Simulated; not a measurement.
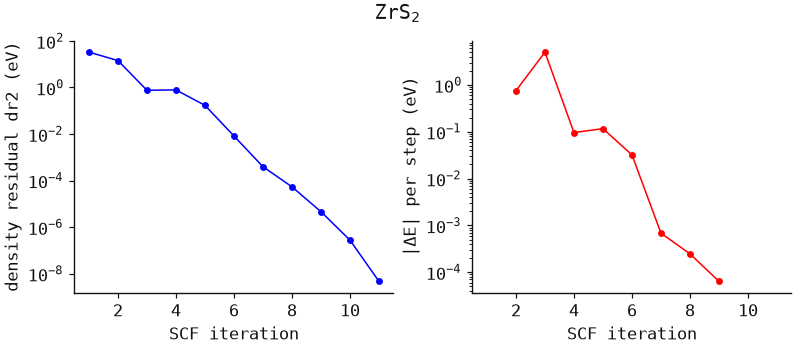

The plot shows the SCF iterations of a calculation: density residual dr2, step-to-step change of the Harris–Foulkes energy. Energy differences below 3 × 10⁻⁶ eV aren't drawn.

ZrS2 (6 atoms in the cell), run with an electronic-structure code.

```
crystal:
  lattice:
    - [-3.6273863795, 0.0, 0.0]
    - [-1.8136931898, -3.141408754, 0.0]
    - [0.0, 0.0, 13.261575998]
  atoms:
    - { symbol: Zr, position: [0.0, 0.0, 0.2217228179] }
    - { symbol: Zr, position: [0.0, 0.0, 0.6651684536] }
    - { symbol: S, position: [0.3333333333, 0.3333333333, 0.774737223] }
    - { symbol: S, position: [0.3333333333, 0.3333333333, 0.3312915873] }
    - { symbol: S, position: [0.6666666667, 0.6666666667, 0.1121540484] }
    - { symbol: S, position: [0.6666666667, 0.6666666667, 0.5555996841] }
basis:
  ecutwfc: 420
kpoints:
  mp_grid: { grid: [9, 9, 3] }
hamiltonian:
  xc: pbesol
  hubbard: { sites: [{ species: Zr, l: d, u_eff: -5.0 }] }
scf:
  occupations: { method: gaussian, width: 0.05 }
  max_iter: 50
output:
  forces: true
  eigenvalues: true
  stress: true
```

Command:
```bash
dft run input.yaml --threads 2 --pin off --max-ram 5120MiB --backend cpu --events-out ev --progress --plain --runs-dir out
```

> Did the calculation converge?

The run converged; it took 11 iterations. The residual falls almost steadily, with no more than small rises or pauses.

> Read the residual at the first and at the last step drawn.

It starts near 30 and ends near 5 × 10⁻⁹ eV.

> Is anything amiss with this input?

The input holds a fault (an enormous or negative U). The SCF closed all the same, which doesn't make the results meaningful for the real system.
